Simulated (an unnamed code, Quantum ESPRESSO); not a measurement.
# TbAl: heat capacity C_V against temperature, fitted and tested on a withheld row

System: TbAl, 1 Tb and 1 Al in the cell, space group Pm-3m. Cell as run: a = 3.558, b = 3.558, c = 3.558 Å, angles 90.0, 90.0, 90.0°, 2 atoms.

Method: DFT PBEsol, scalar-relativistic, plane waves, PseudoDojo norm-conserving, 4f in core pseudopotentials (Quantum ESPRESSO 7.5). Settings shared by all rows: cutoff 42 Ry, 8×8×8 k-mesh, Methfessel-Paxton occupations, smearing width 0.02 Ry, 2×2×2 q-mesh, acoustic sum rule “crystal”, DOS mesh 13×13×13. The files freeze the 4f shell of Tb into the core, so its moment is left out. QE PseudoDojo and the unnamed code, PseudoDojo differ by 0.4 cm⁻¹ in the root mean square and by 1.1 cm⁻¹ at most, 0.4 % of the highest mode compared (acoustic modes at Γ left out; ph.x's values are those before the sum rule). These are harmonic frequencies at zero temperature: anharmonic shifts and linewidths and thermal expansion are left out. Spin-orbit coupling is left out, which can matter for the heavy elements here. The 4f electrons are frozen in the core as for a trivalent ion, in files made for PBE, so their moments and any magnetic order are left out. The cutoff lies under the value recommended for these files.

Harmonic thermodynamic functions per atom, summed over the density of states scaled to three modes an atom; melting is ignored.

The table, with one value held back:

| temperature (K) | heat capacity C_V (J/mol-atom/K) |
| --- | --- |
| 0 | 0.00 |
| 50 | 8.86 |
| 100 | 16.10 |
| 200 | 21.85 |
| 300 | ? |
| 400 | 24.09 |
| 500 | 24.39 |
| 600 | 24.56 |
| 700 | 24.66 |
| 800 | 24.72 |
| 900 | 24.77 |
| 1000 | 24.80 |

Q: Fit the rows given and predict the heat capacity C_V at temperature = 300 K.

**Law.** At high temperature the harmonic heat capacity approaches 3R as C_V = 3R (1 − Θ²/20T² + b/T⁴), a parabola in 1/T², with Θ the second-moment Debye temperature. Only rows above 0.85 × 3R are used. In symbols, C_V = c0 + c1 w + c2 w², w = 10⁴/T², with heat capacity C_V in J/mol-atom/K.

**Fit.** Least squares on 8 rows gives c0 = 24.9409, c1 = -14.0122 and c2 = 6.5942.

| temperature (K) | w | computed | fit | computed − fit |
| --- | --- | --- | --- | --- |
| 200 | 0.25 | 21.85 | 21.850 | 0.000 |
| 400 | 0.0625 | 24.09 | 24.091 | -0.001 |
| 500 | 0.04 | 24.39 | 24.391 | -0.001 |
| 600 | 0.027778 | 24.56 | 24.557 | 0.003 |
| 700 | 0.020408 | 24.66 | 24.658 | 0.002 |
| 800 | 0.015625 | 24.72 | 24.724 | -0.004 |
| 900 | 0.012346 | 24.77 | 24.769 | 0.001 |
| 1000 | 0.01 | 24.80 | 24.801 | -0.001 |

The intercept, 24.94, stands against 3R = 24.94 J/(mol K). From the linear term, Θ = √(−20 × 10⁴ c1 / c0) = 335 K.

**Prediction.** At temperature = 300 K, w = 0.11111, so the law predicts 23.465 J/mol-atom/K. The computed value is 23.46 J/mol-atom/K, within one unit of its last digit of the prediction. The row lies between fitted rows, so this is an interpolation. The miss is of the size of the rounding of the printed values.

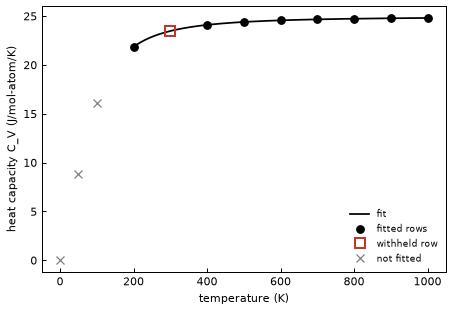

The rows, the fitted law and the withheld row.

Measured cost of this study's runs, whether or not they are used above (PBEsol, TbAl, 2 atoms, k-mesh 8×8×8, cutoff 42 Ry, q-mesh 2×2×2):

| program | run | hardware | wall time |
| --- | --- | --- | --- |
| Quantum ESPRESSO's ph.x | phonons by linear response | 4 MPI ranks of Arm Neoverse N1, shared host | 5.9 min |
| Quantum ESPRESSO's matdyn.x | phonon density of states, Eliashberg function | 1 thread of Arm Neoverse N1, overloaded host | 40 s |

Each time is that of one step. Some steps read the files of earlier runs, which need not all be listed here.

[Hosts, paths, dates, database ids (printed as entryN), source tags and the programs' standing remarks are cut or masked in the printed files.]
